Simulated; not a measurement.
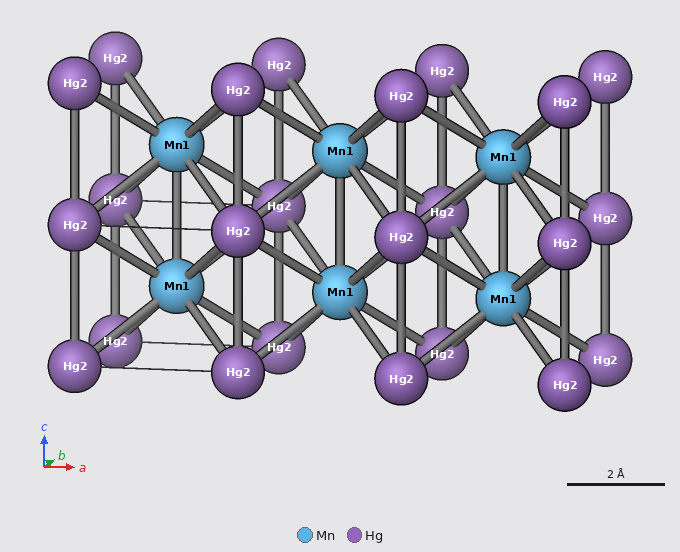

Figure 1. The input geometry of run 1 (ball-and-stick view of the cell of the calculation, repeated 3 × 1 × 2, seen slightly off an axis; atoms are numbered from 1 in the order of the input). An atom can appear more than once, as a periodic image. Near neighbours in the periodic cell (some may lie outside the picture): Mn has 8 Hg at 2.89 Å and 2 Mn at 2.97 Å; Hg has 2 Hg at 2.97 Å and 8 Mn at 2.89 Å.

**Two runs on MnHg**

System: MnHg (P4/mmm, 2 atoms in the cell).
Method of run 1: DFT PBEsol, scalar-relativistic, plane waves, PAW, spin-polarised.

The structure derives from an entry of the Crystallography Open Database. Text and figures count atoms from 1; the logs count them from 0 in places.

The input, run 1:
```yaml
crystal:
  lattice:
    - [3.4995367414, 0.0, 0.0]
    - [0.0, 3.4995367414, 0.0]
    - [0.0, 0.0, 2.9746062302]
  atoms:
    - { symbol: Mn, position: [0.5, 0.5, 0.5], spin: 4.23 }
    - { symbol: Hg, position: [0.0, 0.0, 0.0] }
basis:
  ecutwfc: 420
kpoints:
  mp_grid: { grid: [16, 16, 16] }
hamiltonian:
  xc: pbesol
scf:
  occupations: { method: gaussian, width: 0.15 }
output:
  forces: true
  stress: true
  eigenvalues: true
  populations: true
magnetization:
  spin_polarized: true
```

Launched with:
```bash
dft run input.yaml --threads 1 --pin off --max-ram 2560MiB --backend cpu --events-out ev --progress --plain --runs-dir out
```

Hardware: 1 thread of Arm Neoverse V1, 24 GiB of memory available, shared host.

Output, shortened to warnings, some set-up lines, iterations and results (run 1):
```
Basis set: ecut = 420 eV, 701 PW (Γ), exchange–correlation on 48×48×40 points (8 copies of the dense FFT grid, shifted against one another)
Symmetry: 16 space group operations
k-points: 405 of 4096
Initial density: superposition of atomic densities (chi_scale 0.1, normalization cell)
[...]
SCF iter   1: F=—  HF=-17535.874336 eV  |F-HF|=—  |Δ(HF+E_count)|=         —  Δρ=3.38e-2 (↑2.82e-2 ↓3.38e-2)  dr2=2.02e0  dr2_m=1.58e-2  M=3.921 μB ∫|m|=4.079 μB  β_m=0.30  …
SCF iter   2: F=—  HF=-17535.963669 eV  |F-HF|=—  |Δ(HF+E_count)|=   8.93e-2  Δρ=2.36e-2 (↑1.77e-2 ↓2.36e-2)  dr2=1.00e0  dr2_m=1.22e-2  M=3.890 μB ∫|m|=4.064 μB  β_m=0.59  …
SCF iter   3: F=—  HF=-17536.016223 eV  |F-HF|=—  |Δ(HF+E_count)|=   5.26e-2  Δρ=7.60e-3 (↑5.43e-3 ↓7.60e-3)  dr2=1.02e-1  dr2_m=1.57e-3  M=3.815 μB ∫|m|=4.034 μB  β_m=0.75  …
SCF iter   4: F=—  HF=-17535.990826 eV  |F-HF|=—  |Δ(HF+E_count)|=   2.54e-2  Δρ=7.96e-3 (↑7.96e-3 ↓4.23e-3)  dr2=2.82e-2  dr2_m=1.42e-3  M=3.803 μB ∫|m|=4.032 μB  β_m=0.65  …
SCF iter   5: F=—  HF=-17535.992176 eV  |F-HF|=—  |Δ(HF+E_count)|=   1.35e-3  Δρ=3.02e-3 (↑1.07e-3 ↓3.02e-3)  dr2=2.89e-3  dr2_m=6.41e-4  M=3.826 μB ∫|m|=4.054 μB  β_m=0.83  …
SCF iter   6: F=—  HF=-17535.996170 eV  |F-HF|=—  |Δ(HF+E_count)|=   3.99e-3  Δρ=8.69e-4 (↑7.67e-4 ↓8.69e-4)  dr2=3.06e-4  dr2_m=1.61e-4  M=3.847 μB ∫|m|=4.071 μB  β_m=0.91  …
SCF iter   7: F=—  HF=-17535.996141 eV  |F-HF|=—  |Δ(HF+E_count)|=   2.93e-5  Δρ=3.40e-4 (↑3.40e-4 ↓1.73e-4)  dr2=4.65e-5  dr2_m=7.97e-6  M=3.851 μB ∫|m|=4.077 μB  β_m=0.96  …
SCF iter   8: F=—  HF=-17535.996133 eV  |F-HF|=—  |Δ(HF+E_count)|=   8.37e-6  Δρ=5.66e-5 (↑2.10e-5 ↓5.66e-5)  dr2=1.70e-6  dr2_m=1.96e-7  M=3.852 μB ∫|m|=4.077 μB  β_m=0.98  …
SCF iter   9: F=—  HF=-17535.996133 eV  |F-HF|=—  |Δ(HF+E_count)|=   4.82e-7  Δρ=1.66e-5 (↑1.66e-5 ↓1.30e-5)  dr2=2.87e-7  dr2_m=4.38e-9  M=3.852 μB ∫|m|=4.077 μB  β_m=0.99  …
SCF iter  10: F=—  HF=-17535.996133 eV  |F-HF|=—  |Δ(HF+E_count)|=   5.16e-8  Δρ=2.55e-6 (↑2.09e-6 ↓2.55e-6)  dr2=5.18e-9  dr2_m=2.21e-10  M=3.852 μB ∫|m|=4.077 μB  β_m=0.99  …
SCF iter  11: F=-17535.996133 eV  HF=-17535.996133 eV  |F-HF|=3.87e-9  |Δ(HF+E_count)|=  4.84e-10  Δρ=2.25e-6 (↑1.44e-6 ↓2.25e-6)  dr2=4.57e-9  dr2_m=1.41e-10  M=3.852 μB …
SCF 1 converged in 11 iterations: F = -17535.996133 eV  dr2 = 4.57e-9
the search or the solves at the SCF's close seem to have found levels that the self-consistency loop had missed (the run counts 1). By its estimate they hold under 1e-12 electrons; where the run keeps them, the occupations were computed again with them
SCF converged after 11 iterations
Magnetization: 3.8518 μB (19.4259 up, 15.5741 down)
Absolute magnetization: 4.0814 μB (∫|ρ↑−ρ↓|, with the PAW one-centre terms)
Spin contamination: 0.1356 ħ² per cell (⟨S²⟩ above its minimum at these occupations)
Per-site moments (μB) at R_I (Å): [(3.8208150361331064, 1.19093609730875), (-0.027435874524010948, 1.19093609730875)]
Free energy (F): -17535.996133 eV
Harris-Foulkes:  -17535.996133 eV  (|F-HF|=3.87e-9)
Internal energy: -17535.975401 eV  (E = F + TS)
E sigma→0 (E₀):  -17535.985767 eV
Entropy (-TS):   -0.020732 eV (-10.366 meV/atom)
Fermi energy:    16.006263 eV
--- Per-component energies (eV) ---
  E_band       = -599.973688
  E_kinetic    = 904.471560
  E_local      = -4263.568533  (includes V_loc(G=0)·N_el)
  E_nonlocal   = 325.437848
  E_hartree    = 1792.832692
  E_xc         = -330.265097
  E_vxc        = -404.748032  (∫ρ·V_xc dr)
  E_paw        = -11074.880088  (= ΣΔE_a)
  E_vpaw       = -747.231361  (= ΣTr[D̂ρ^β])
  E_aug_tail   = 0.000873  (compensation charges beyond the density's cutoff)
  E_ewald      = -4890.502958
  E_core_change = 0.498302  (= ΣΔE_core)
  E_smearing   = -0.020732  (= −TS)
  E_closure    = -0.000000  (closes the sum)
  Σ components = -17535.996133   (vs F -17535.996133, Δ=0.00e0)
--- Forces (eV/Å), atoms counted from 1 ---
  atom   1  Mn     0.00000000     0.00000000     0.00000000
  atom   2  Hg    -0.00000000    -0.00000000     0.00000000
  max |Σ_I F_I| component: 8.64e-29 eV/Å
--- Stress (GPa, compression-positive) ---
       -6.366160       0.000000       0.000000
        0.000000      -6.366160       0.000000
        0.000000       0.000000      -2.099312
  P = ⅓ Tr σ = -4.9439 GPa (-49.439 kbar)
--- Löwdin populations: 2 sites ---
  site symbol       q [e]    m [muB]
     0     Mn     14.8438     3.9692
     1     Hg     19.3551     0.0086
  spilling = 0.022889 (of n_electrons = 35.000000)
```

The input of run 2 differs as follows (lines with − go, lines with + come):
```diff
-    - [3.4995367414, 0.0, 0.0]
-    - [0.0, 3.4995367414, 0.0]
-    - [0.0, 0.0, 2.9746062302]
+    - [3.7211490116, 0.0, 0.0]
+    - [0.0, 3.7211490116, 0.0]
+    - [0.0, 0.0, 2.6308523512]
```

Predict how the results change.

With the same functional and potentials, run 2 lies 156.2 meV per atom higher. The net moment of the cell goes from 3.85 to 3.70 μB. The pressure goes from −4.94 to −1.05 GPa. The SCF takes 10 iterations against 11. The plane waves at Γ go from 701 to 721.

Output, shortened to warnings, some set-up lines, iterations and results (run 2):
```
Basis set: ecut = 420 eV, 721 PW (Γ), exchange–correlation on 50×50×36 points (8 copies of the dense FFT grid, shifted against one another)
Symmetry: 16 space group operations
k-points: 405 of 4096
Initial density: superposition of atomic densities (chi_scale 0.1, normalization cell)
[...]
SCF iter   1: F=—  HF=-17535.556685 eV  |F-HF|=—  |Δ(HF+E_count)|=         —  Δρ=4.37e-2 (↑2.73e-2 ↓4.37e-2)  dr2=2.64e0  dr2_m=9.32e-2  M=3.769 μB ∫|m|=3.909 μB  β_m=0.30  …
SCF iter   2: F=—  HF=-17535.671364 eV  |F-HF|=—  |Δ(HF+E_count)|=   1.15e-1  Δρ=3.13e-2 (↑1.85e-2 ↓3.13e-2)  dr2=1.39e0  dr2_m=6.24e-2  M=3.732 μB ∫|m|=3.888 μB  β_m=0.63  …
SCF iter   3: F=—  HF=-17535.718586 eV  |F-HF|=—  |Δ(HF+E_count)|=   4.72e-2  Δρ=8.00e-3 (↑6.40e-3 ↓8.00e-3)  dr2=1.60e-1  dr2_m=6.28e-4  M=3.659 μB ∫|m|=3.857 μB  β_m=0.75  …
SCF iter   4: F=—  HF=-17535.671065 eV  |F-HF|=—  |Δ(HF+E_count)|=   4.75e-2  Δρ=9.31e-3 (↑9.31e-3 ↓5.73e-3)  dr2=4.33e-2  dr2_m=1.62e-3  M=3.647 μB ∫|m|=3.852 μB  β_m=0.65  …
SCF iter   5: F=—  HF=-17535.676984 eV  |F-HF|=—  |Δ(HF+E_count)|=   5.92e-3  Δρ=3.63e-3 (↑1.31e-3 ↓3.63e-3)  dr2=4.31e-3  dr2_m=8.70e-4  M=3.673 μB ∫|m|=3.877 μB  β_m=0.82  …
SCF iter   6: F=—  HF=-17535.683825 eV  |F-HF|=—  |Δ(HF+E_count)|=   6.84e-3  Δρ=1.03e-3 (↑1.03e-3 ↓5.63e-4)  dr2=9.86e-4  dr2_m=8.91e-5  M=3.696 μB ∫|m|=3.898 μB  β_m=0.91  …
SCF iter   7: F=—  HF=-17535.683702 eV  |F-HF|=—  |Δ(HF+E_count)|=   1.23e-4  Δρ=5.99e-4 (↑5.99e-4 ↓2.41e-4)  dr2=2.08e-4  dr2_m=1.23e-5  M=3.697 μB ∫|m|=3.900 μB  β_m=0.96  …
SCF iter   8: F=—  HF=-17535.683673 eV  |F-HF|=—  |Δ(HF+E_count)|=   2.88e-5  Δρ=3.33e-5 (↑2.44e-5 ↓3.33e-5)  dr2=1.16e-6  dr2_m=6.20e-8  M=3.697 μB ∫|m|=3.899 μB  β_m=0.98  …
SCF iter   9: F=—  HF=-17535.683665 eV  |F-HF|=—  |Δ(HF+E_count)|=   8.31e-6  Δρ=1.26e-5 (↑1.26e-5 ↓7.03e-6)  dr2=9.22e-8  dr2_m=1.31e-8  M=3.697 μB ∫|m|=3.899 μB  β_m=0.99  …
SCF iter  10: F=-17535.683665 eV  HF=-17535.683665 eV  |F-HF|=8.51e-10  |Δ(HF+E_count)|=   1.21e-8  Δρ=1.52e-6 (↑1.37e-6 ↓1.52e-6)  dr2=3.41e-9  dr2_m=3.06e-11  M=3.697 μB …
SCF 1 converged in 10 iterations: F = -17535.683665 eV  dr2 = 3.41e-9
SCF converged after 10 iterations
Magnetization: 3.6965 μB (19.3483 up, 15.6517 down)
Absolute magnetization: 3.9019 μB (∫|ρ↑−ρ↓|, with the PAW one-centre terms)
Spin contamination: 0.1288 ħ² per cell (⟨S²⟩ above its minimum at these occupations)
Per-site moments (μB) at R_I (Å): [(3.571309873230698, 1.08522659487), (-0.007246255646559458, 1.08522659487)]
Free energy (F): -17535.683665 eV
Harris-Foulkes:  -17535.683665 eV  (|F-HF|=8.51e-10)
Internal energy: -17535.666069 eV  (E = F + TS)
E sigma→0 (E₀):  -17535.674867 eV
Entropy (-TS):   -0.017596 eV (-8.798 meV/atom)
Fermi energy:    15.879625 eV
--- Per-component energies (eV) ---
  E_band       = -601.432403
  E_kinetic    = 906.619364
  E_local      = -4335.668117  (includes V_loc(G=0)·N_el)
  E_nonlocal   = 325.133504
  E_hartree    = 1827.690539
  E_xc         = -330.822094
  E_vxc        = -405.496776  (∫ρ·V_xc dr)
  E_paw        = -11074.886903  (= ΣΔE_a)
  E_vpaw       = -747.403073  (= ΣTr[D̂ρ^β])
  E_aug_tail   = 0.000861  (compensation charges beyond the density's cutoff)
  E_ewald      = -4854.231524
  E_core_change = 0.498302  (= ΣΔE_core)
  E_smearing   = -0.017596  (= −TS)
  E_closure    = 0.000000  (closes the sum)
  Σ components = -17535.683665   (vs F -17535.683665, Δ=0.00e0)
--- Forces (eV/Å), atoms counted from 1 ---
  atom   1  Mn     0.00000000     0.00000000     0.00000000
  atom   2  Hg     0.00000000     0.00000000     0.00000000
  max |Σ_I F_I| component: 3.79e-29 eV/Å
--- Stress (GPa, compression-positive) ---
       -8.844779       0.000000       0.000000
        0.000000      -8.844779       0.000000
        0.000000       0.000000      14.530279
  P = ⅓ Tr σ = -1.0531 GPa (-10.531 kbar)
--- Löwdin populations: 2 sites ---
  site symbol       q [e]    m [muB]
     0     Mn     14.9003     3.8044
     1     Hg     19.3561     0.0151
  spilling = 0.021245 (of n_electrons = 35.000000)
```

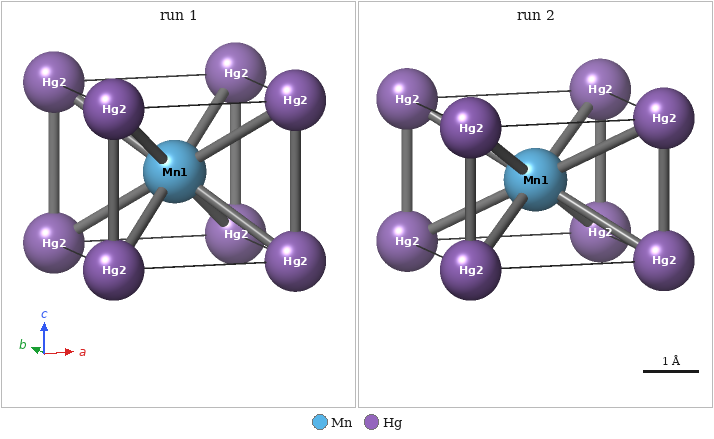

Figure 2. The two input geometries at one scale (ball-and-stick view of the cell of the calculation, seen slightly off an axis). No atom moves by more than 0.005 Å relative to the cell. The drawn cell changes at constant volume: a = b 3.500 → 3.721 Å (+6.3 %), c 2.975 → 2.631 Å (−11.6 %). Among the contacts that change: Mn1–Mn1 2.975 → 2.631 Å, Hg2–Hg2 2.975 → 2.631 Å, Mn1–Hg2 2.887 → 2.942 Å.

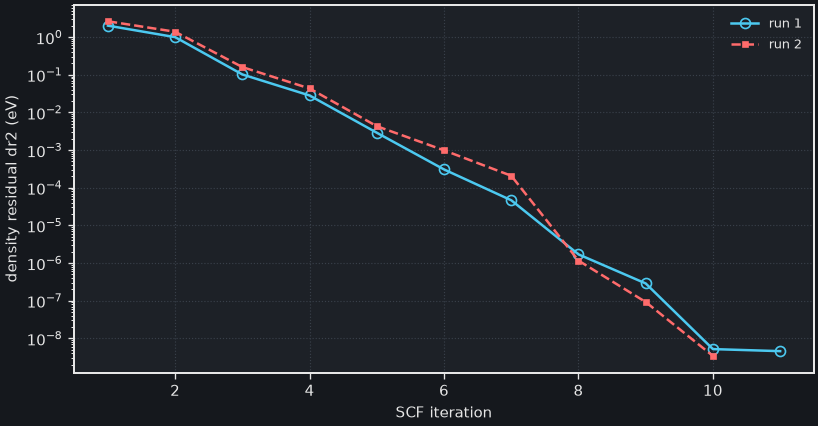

Figure 3. Convergence of the two runs: density residual dr2 against the SCF iteration. Run 1 takes 11 iterations in all, and run 2 takes 10.

The two runs side by side:

| quantity | run 1 | run 2 |
| --- | --- | --- |
| outcome | converged | converged |
| free energy per atom (eV) | −8767.9981 | −8767.8418 |
| energy per atom, smearing taken to zero (eV) | −8767.9929 | −8767.8374 |
| gap on the mesh (eV) | 0.00 | 0.00 |
| net moment of the cell (μB) | 3.85 | 3.70 |
| absolute moment of the cell (μB) | 4.08 | 3.90 |
| pressure (GPa) | −4.94 | −1.05 |
| largest force (eV/Å) | 0.000 | 0.000 |
| SCF iterations | 11 | 10 |
| irreducible k-points | 405 | 405 |
| plane waves at Γ | 701 | 721 |
| wall time (shared host) | 52 s | 56 s |

For both runs: Spin–orbit coupling is left out, which matters for Hg.
